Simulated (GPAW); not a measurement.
# How little is enough? Convergence of the optics of GaN

Numerical settings are varied one series at a time, to find where the response of GaN stops changing and what that costs.

Main program and level: GPAW 26.7.0; DFT, PBE, plane-wave PAW (GPAW data sets), scalar-relativistic, RPA, optical limit.

## (1) Starting point

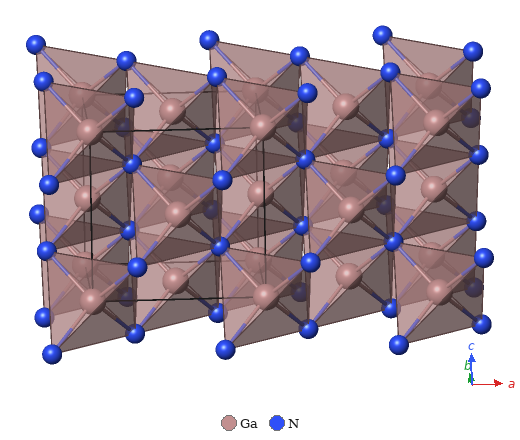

Start, viewed slightly off an axis; gallium pink, nitrogen blue. 2×1×1 cells are drawn. This picture shows the conventional cell, with its axes. Some periodic images of atoms are drawn too.

## (2) Ground state

The self-consistent density comes first; it also tells whether there is a gap, which decides the occupations and the need for a Drude term.

gs.py

```python
from ase import Atoms
from ase.dft.bandgap import bandgap
from gpaw import GPAW, PW, FermiDirac

atoms = Atoms(['Ga', 'N'],
              cell=[[0.000000000000, 2.253500607500, 2.253500607500],
                    [2.253500607500, 0.000000000000, 2.253500607500],
                    [2.253500607500, 2.253500607500, 0.000000000000]],
              scaled_positions=[[0.000000000000, 0.000000000000, 0.000000000000],
                                [0.250000000000, 0.250000000000, 0.250000000000]],
              pbc=[True, True, True])
atoms.calc = GPAW(mode=PW(500), xc='PBE', kpts={'size': (9, 9, 9), 'gamma': True},
                  occupations=FermiDirac(0.05), maxiter=150, txt='gs.txt')
print('energy (eV)', atoms.get_potential_energy())
print('Fermi level (eV)', atoms.calc.get_fermi_level())
print('valence electrons', atoms.calc.get_number_of_electrons())
print('gap (eV)', bandgap(atoms.calc, output=None)[0])
print('direct gap (eV)', bandgap(atoms.calc, direct=True, output=None)[0])
atoms.calc.write('gs.gpw')
```

On the command line:

```
$ OMP_NUM_THREADS=1 python gs.py
```

Numbers of over 12 decimals in the logs are rounded to 6 here.

Output:

```text
__  _  _
 | _ |_)|_||  |
 |__||  | ||/\| - 26.7.0

Versions:
  Python: 3.12.14
  ASE:    3.29.0
  Numpy:  2.5.5
  Scipy:  1.18.1
  Libxc:  7.0.0

Input parameters:
  mode=PW(ecut=500.0),
  kpts=MonkhorstPack(size=(9, 9, 9), gamma=True),
  maxiter=150,
  occupations=Occupations(name='fermi-dirac', width=0.05, fixmagmom=False),
  xc=XC(name='PBE')

Diagonalizing LCAO Hamiltonian
Converting LCAO to pw mode

           N
[...]
|          1 |         6.454 |     2.000 |
|          2 |         6.454 |     2.000 |
[...]
|          6 |        16.806 |     0.000 |
|          7 |        16.806 |     0.000 |

Gap: 1.709 eV
Transition (v -> c):
  (s=0, k=0, n=3, [0.00, 0.00, 0.00]) -> (s=0, k=0, n=4, [0.00, 0.00, 0.00])
No difference between direct/indirect transitions

--- standard output ---
energy (eV) -11.491721
Fermi level (eV) 7.332939
valence electrons 8.0
gap (eV) 1.708825
direct gap (eV) 1.708825
[key lines of the parts left out:]
Converged in 8 steps
Free energy:     -11.491721
dipole moment: (-12.585783, -12.585783, -12.585783)  # |e|*Ang
```

Run time: 5.3 s. Hardware: 1 thread of Arm Neoverse V1, shared host; peak memory 0.12 GiB.

There is a gap, 1.71 eV on this mesh (points off the mesh can give less), so no carriers' term is needed.

## (3) Bands for the response

At the fixed density, many empty bands are solved on the mesh of the response, since the spectrum sums over them.

nscf.py

```python
from ase.dft.bandgap import bandgap
from gpaw import GPAW, FermiDirac

calc = GPAW('gs.gpw').fixed_density(kpts={'size': (13, 13, 13), 'gamma': True}, nbands=31, convergence={'bands': 25},
                                    occupations=FermiDirac(0.001), txt='nscf.txt')
print('gap (eV)', bandgap(calc, output=None)[0])
print('direct gap (eV)', bandgap(calc, direct=True, output=None)[0])
print('top band over the Fermi level (eV)', min(calc.get_eigenvalues(kpt=k)[24] for k in range(len(calc.get_ibz_k_points()))) - calc.get_fermi_level())
calc.write('full.gpw', mode='all')
```

On the command line:

```
$ OMP_NUM_THREADS=1 python nscf.py
```

Output:

```text
Diagonalizing LCAO Hamiltonian
Converting LCAO to pw mode
convergence criteria:
- Maximum integral of absolute [eigenst]ate change: 4e-08 eV^2 / valence electron
maximum number of iterations: 150

SCF iterations
|iter     |      energy | eigst |  dens |
|iter:   1||             | +3.44 |       |
|iter:   2||             | +1.67 |       |
|iter:   3||             | -0.61 |       |
|iter:   4||             | -2.08 |       |
|iter:   5||             | -3.76 |       |
|iter:   6||             | -4.99 |       |
|iter:   7||             | -6.57 |       |
|iter:   8||             | -7.50c|       |
SCF steps: 8
  __  _  _
 | _ |_)|_||  |
 |__||  | ||/\| - 26.7.0

Versions:
  Python: 3.12.14
  ASE:    3.29.0
  Numpy:  2.5.5
  Scipy:  1.18.1
  Libxc:  7.0.0

Input parameters:
  mode=PW(ecut=500.0),
  convergence={'bands': 25},
  gpts=array([18, 18, 18]),
  kpts=MonkhorstPack(size=(13, 13, 13), gamma=True),
  maxiter=150,
  nbands=31,
  occupations=Occupations(name='fermi-dirac', width=0.001, fixmagmom=False),
  parallel={},
  xc=XC(name='PBE')

--- standard output ---
gap (eV) 1.708825
direct gap (eV) 1.708825
top band over the Fermi level (eV) 40.098703
```

Elapsed: 31 s, on 1 thread; peak memory 0.16 GiB.

## (4) Dielectric function, RPA

Local fields let the induced charge screen the field inside the cell, which as a rule lowers ε, most along directions where the density is uneven.

df.py

```python
from gpaw.response.df import DielectricFunction

df = DielectricFunction('full.gpw', frequencies={'type': 'nonlinear', 'domega0': 0.03, 'omega2': 8},
                        ecut=60,
                        eta=0.15,
                        nbands=25,
                        txt='df.txt')
for direction in ['x']:
    df.get_dielectric_function(xc='RPA', direction=direction, filename=f'df_{direction}.csv')
```

On the command line:

```
$ OMP_NUM_THREADS=1 python df.py
```

Output:

```text
Using integrator: PointIntegrator
NonLinearFrequencyDescriptor(from 0.000 to 65.973 eV, 499 points)
Nonperiodic BCs:  [False False False]
Using integrator: PointIntegrator
NonLinearFrequencyDescriptor(from 0.000 to 65.973 eV, 499 points)
Nonperiodic BCs:  [False False False]

Calculating chi0 body with:
    Ground state adapter containing:
    Number of spins: 1
    Number of kpoints: 2197
    Number of irreducible kpoints: 84
    Number of completely occupied states: 4
    Number of partially occupied states: 4

    Linear response parametrization:
    q_c: [0.0, 0.0, 0.0]
[...]
Calculating chi0 optical extensions with:
    Ground state adapter containing:
    Number of spins: 1
    Number of kpoints: 2197
    Number of irreducible kpoints: 84
    Number of completely occupied states: 4
    Number of partially occupied states: 4

    Linear response parametrization:
    Number of frequency points: 499
    Planewave cutoff: 60.0
    Number of bands: 25
    Number of planewaves: 27
    Broadening (eta): 0.15
Integrating chi0 head and wings.

Symmetries of q_c:
    Direct symmetries (Uq -> q): 24
    Indirect symmetries (TUq -> q): 24
In total 48 allowed symmetries.

84 groups of equivalent kpoints. 96.176604% reduction.

Integral kind: spectral function wings
```

The job ended after 4.8 s (1 thread; peak memory 0.21 GiB).

The Im ε, E ∥ x has structure finer than the step of the table below, so its rows give means over 1 eV, whole bins alone (the curve runs from 0 to 15.0 eV). Peaks (eV: height): 3.6: 2.55, 7.2: 8.01, 9.6: 5.72, 11.9: 5.21.

Values under the direct gap are tails of Lorentzian lines. Im ε, E ∥ x against photon energy; means over each step:

```tsv
photon energy (eV)	Im ε, E ∥ x
1	0.112
2	0.900
3	1.51
4	2.07
5	3.07
6	5.43
7	7.33
8	5.48
9	4.62
10	5.02
11	4.19
12	4.92
13	3.10
14	1.89
```

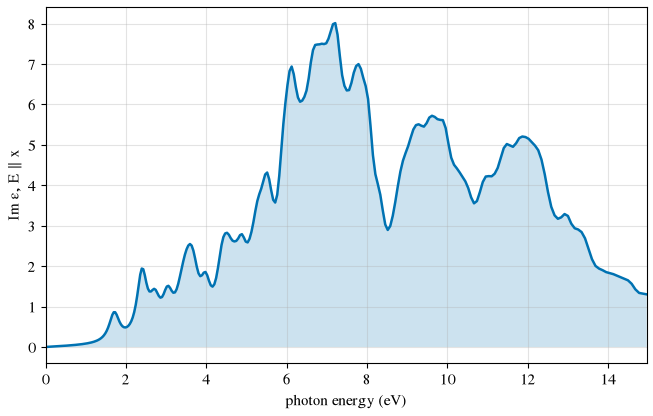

Im ε, E ∥ x against photon energy.

## (5) K-mesh of the sum at mesh points

A plain sum over mesh points converges slowly, because sharp features of the joint density of states are sampled at few places.

Changes to df.py since step 4:

```diff
@@ -5,3 +5,3 @@
                         eta=0.15,
-                        nbands=25,
+                        nbands=18,
                         txt='df.txt')
```

Each run of this series follows a band step on its own mesh, and only the first axis is run.

```tsv
k-mesh of the sum at mesh points	electronic dielectric constant ε∞, mean over x, y and z (by symmetry where fewer were run)	against the last (%)	curve against the last (%)	time	memory (GiB)
5×5×5	7.88	+37.29	43.7	5.4 s	0.2
7×7×7	6.307	+9.88	22.9	7.8 s	0.2
9×9×9	5.91	+2.96	13.8	12 s	0.2
13×13×13	5.74	+0.00	0.0	36 s	0.21
```

The curve's departure is the area between Im ε of a run and of the last, over the area under the last, as far as both reach. Times are for 1 thread of Arm Neoverse V1, shared host, the bands' step included.

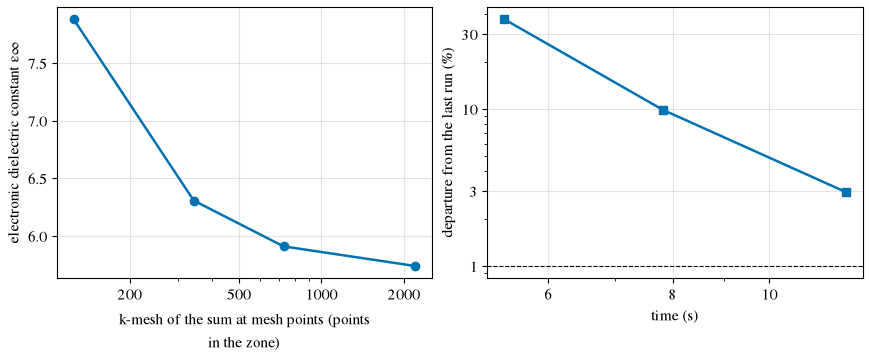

The result against the k-mesh of the sum at mesh points, and its departure from the last run against time; the dashed line marks 1 %.

The Im ε has structure finer than the step of the table below, so its rows give means over 0.5 eV, whole bins alone (the curve runs from 0 to 15.0 eV). Peaks (eV: height): 5×5×5 1.73: 12.4, 4.11: 11.0, 5.51: 11.8, 6.18: 8.85, 6.99: 15.3, 7.67: 12.9, 11.87: 6.41; 9×9×9 5.22: 4.30, 6.55: 8.92, 7.10: 9.12, 7.85: 7.18, 9.09: 6.73, 10.24: 5.46, 11.56: 5.41; 13×13×13 3.59: 2.55, 7.21: 8.01, 9.62: 5.72, 11.87: 5.21.

The runs together. Im ε against photon energy; means over each step:

```tsv
photon energy (eV)	5×5×5	9×9×9	13×13×13
0.5	0.158	0.0452	0.0322
1.0	0.602	0.145	0.0887
1.5	5.64	1.06	0.442
2.0	4.20	0.860	0.639
2.5	0.645	0.853	1.55
3.0	0.475	2.26	1.37
3.5	1.01	1.59	2.15
4.0	6.75	1.78	1.73
4.5	2.35	2.61	2.55
5.0	1.99	3.49	2.82
5.5	8.27	3.50	3.92
6.0	5.82	5.42	5.82
6.5	4.49	7.37	6.63
7.0	10.6	7.53	7.66
7.5	8.54	6.24	6.77
8.0	4.46	5.89	5.91
8.5	1.91	3.47	3.38
9.0	4.33	5.41	4.87
9.5	5.00	5.22	5.58
10.0	4.61	4.77	5.11
10.5	4.41	4.46	3.95
11.0	3.70	3.74	4.14
11.5	5.07	5.03	4.90
12.0	5.58	4.74	5.11
12.5	3.49	4.54	3.93
13.0	3.06	3.15	3.13
13.5	3.18	2.23	2.45
14.0	2.57	2.01	1.85
14.5	1.66	1.66	1.60
```

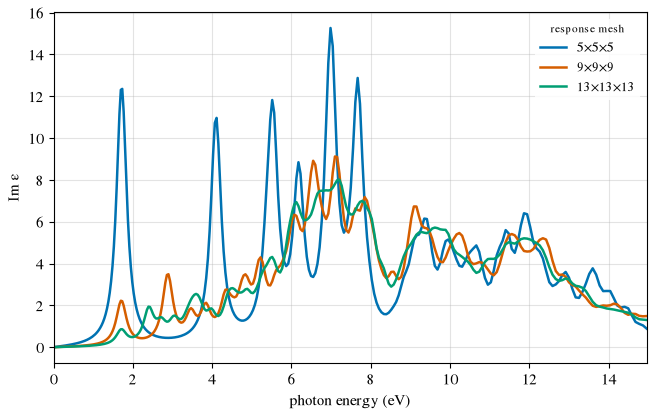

Im ε, plotted against photon energy.

The last two runs still differ by 3.0 %, so the k-mesh of the sum at mesh points isn't converged to 1 % within this series. The curve still moves by 14 % between the last two runs.

## (6) Number of bands

Each empty band adds transitions at higher energy and a little to the static response.

Changes to df.py since step 5:

```diff
@@ -5,3 +5,3 @@
                         eta=0.15,
-                        nbands=18,
+                        nbands=6,
                         txt='df.txt')
```

The other runs of the series differ from it in this setting alone.

```tsv
number of bands	electronic dielectric constant ε∞, mean over x, y and z (by symmetry where fewer were run)	against the last (%)	time	memory (GiB)
6 bands	5.08	-11.50	34 s	0.2
7 bands	5.409	-5.78	34 s	0.2
10 bands	5.709	-0.54	34 s	0.2
17 bands	5.735	-0.10	35 s	0.21
25 bands	5.74	+0.00	36 s	0.21
```

Times are for 1 thread of Arm Neoverse V1, shared host, the bands' step included.

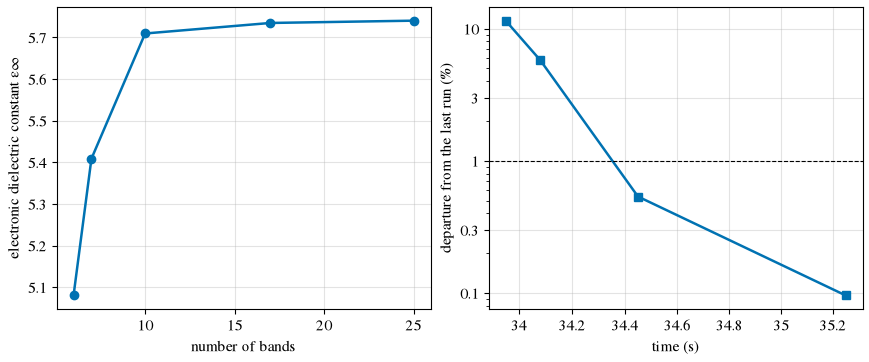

The result against the number of bands, and its departure from the last run against time; the dashed line marks 1 %.

The runs together. Im ε against photon energy; read off at these points:

```tsv
photon energy (eV)	6 bands	10 bands	25 bands
0.000	0	0	0
0.250	0.0144	0.0149	0.0149
0.500	0.0305	0.0314	0.0315
0.750	0.0507	0.0523	0.0524
1.000	0.0812	0.0835	0.0838
1.250	0.142	0.146	0.146
1.500	0.351	0.359	0.361
1.750	0.811	0.828	0.831
2.000	0.474	0.485	0.488
2.250	1.05	1.07	1.08
2.394	1.88	1.93	1.94
2.500	1.58	1.62	1.63
2.750	1.35	1.39	1.40
3.000	1.41	1.45	1.46
3.250	1.35	1.40	1.41
3.500	2.31	2.37	2.39
3.594	2.47	2.54	2.55
3.750	1.99	2.05	2.05
4.000	1.77	1.81	1.82
4.250	1.68	1.73	1.73
4.500	2.73	2.81	2.82
4.750	2.56	2.62	2.63
5.000	2.53	2.59	2.60
5.250	3.43	3.50	3.51
5.500	4.23	4.30	4.30
5.750	3.65	3.70	3.71
6.000	6.22	6.29	6.30
6.125	6.88	6.93	6.94
```

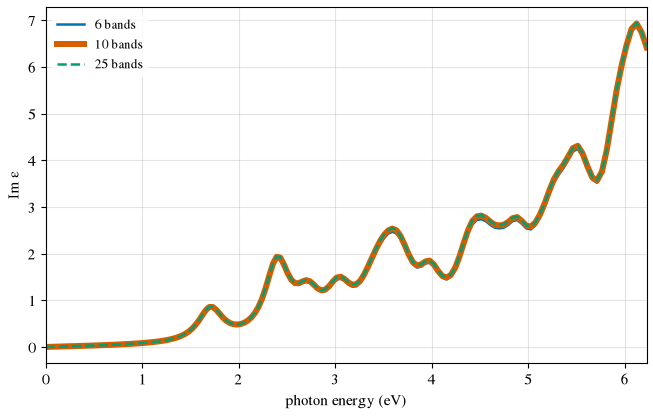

Im ε, plotted against photon energy.

From 10 bands on, the result stays within 1 % of the last run, at 95 % of its time.

## (7) Local-field cutoff

This series holds local fields. The dielectric matrix grows with this cutoff, and its cost grows faster.

df.py

```python
from gpaw.response.df import DielectricFunction

df = DielectricFunction('full.gpw', frequencies={'type': 'nonlinear', 'domega0': 0.03, 'omega2': 8},
                        ecut=10,
                        eta=0.15,
                        nbands=25,
                        txt='df.txt')
for direction in ['x']:
    df.get_dielectric_function(xc='RPA', direction=direction, filename=f'df_{direction}.csv')
```

The other runs of the series differ from it in this setting alone.

```tsv
local-field cutoff	electronic dielectric constant ε∞, mean over x, y and z (by symmetry where fewer were run)	against the last (%)	main peak (eV)	curve against the last (%)	time	memory (GiB)
10 eV	6.03	+8.13	7.17	14.9	36 s	0.2
20 eV	6.03	+8.13	7.17	14.9	36 s	0.2
40 eV	5.824	+4.44	7.17	7.1	36 s	0.2
60 eV	5.74	+2.93	7.19	4.4	36 s	0.21
100 eV	5.617	+0.73	7.20	1.1	37 s	0.27
150 eV	5.577	+0.00	7.20	0.0	39 s	0.48
```

Times are for 1 thread of Arm Neoverse V1, shared host, the bands' step included.

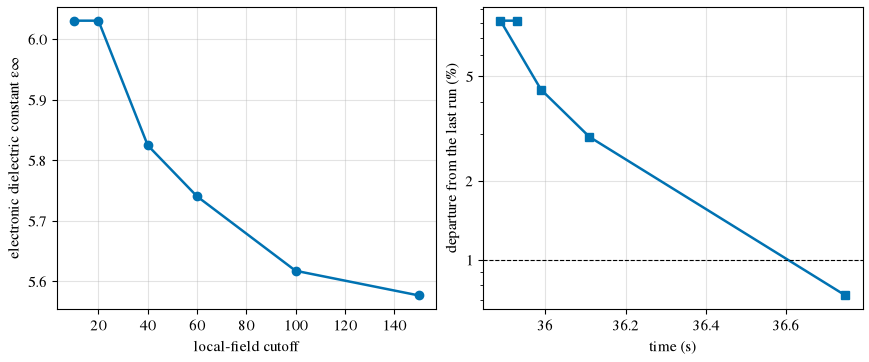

The result against the local-field cutoff, and its departure from the last run against time; the dashed line marks 1 %.

The Im ε has structure finer than the step of the table below, so its rows give means over 1 eV, whole bins alone (the curve runs from 0 to 15.0 eV). Peaks (eV: height): 10 eV 3.6: 2.57, 7.2: 8.46, 9.2: 7.22, 11.4: 6.21; 60 eV 3.6: 2.55, 7.2: 8.01, 9.6: 5.72, 11.9: 5.21; 150 eV 3.6: 2.31, 7.2: 7.99, 9.6: 5.77, 11.9: 5.28.

The runs together. Im ε against photon energy; means over each step:

```tsv
photon energy (eV)	10 eV	60 eV	150 eV
1	0.113	0.112	0.105
2	0.909	0.900	0.843
3	1.54	1.51	1.38
4	2.11	2.07	1.86
5	3.18	3.07	2.70
6	5.76	5.43	4.90
7	7.75	7.33	7.16
8	5.72	5.48	5.73
9	5.94	4.62	4.61
10	6.11	5.02	5.12
11	5.27	4.19	4.26
12	4.94	4.92	5.01
13	2.68	3.10	3.16
14	1.61	1.89	1.91
```

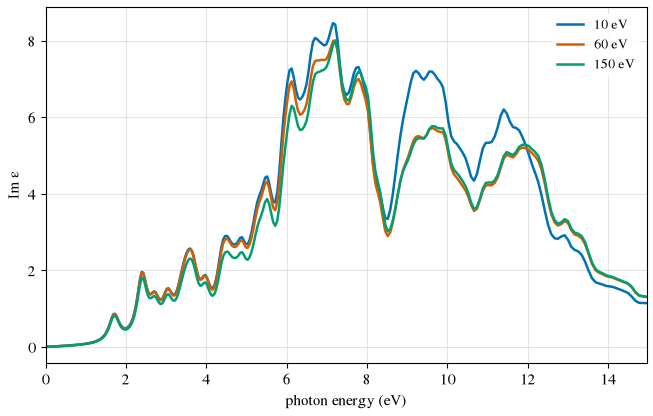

Im ε, plotted against photon energy.

From 100 eV on, the result stays within 1 % of the last run, at 94 % of its time. The whole curve is within 5 % from 60 eV on. The first 2 runs hold no local fields at all, since the cutoff lies under the shortest reciprocal vector.

## (8) Results

| Property | Result |
| --- | --- |
| k-mesh of the sum at mesh points | not converged (5.740, 36 s) |
| number of bands | 10 bands (5.709, 34 s) |
| local-field cutoff | 100 eV (5.617, 37 s) |

Settings that hold the static response within 1 %: number of bands: 10 bands; local-field cutoff: 100 eV. Not converged here: k-mesh of the sum at mesh points. The static response is most sensitive to the k-mesh of the sum at mesh points, where the cheapest run is off by 37.3 %. For the whole curve within 5 %: local-field cutoff: 60 eV. Converging each setting alone doesn't prove that they hold together. Convergence concerns the numerics only. Excitons and phonon-assisted transitions are missing; PBE gaps are as a rule too small, which pulls the onset down and ε∞ up. The sum runs over mesh points, so small or evenly spaced maxima can still be ripples of the mesh.

[Machine, clock and banner lines and Python warnings are left out of the logs.]

[Logs are printed without paths, hosts, clocks, repeated set-up lines and the standing remarks that a program may print on its own settings, such as how far it seeks lower states.]

[Hosts, paths, dates, database ids (printed as entryN), source tags and the programs' standing remarks are cut or masked in the printed files.]
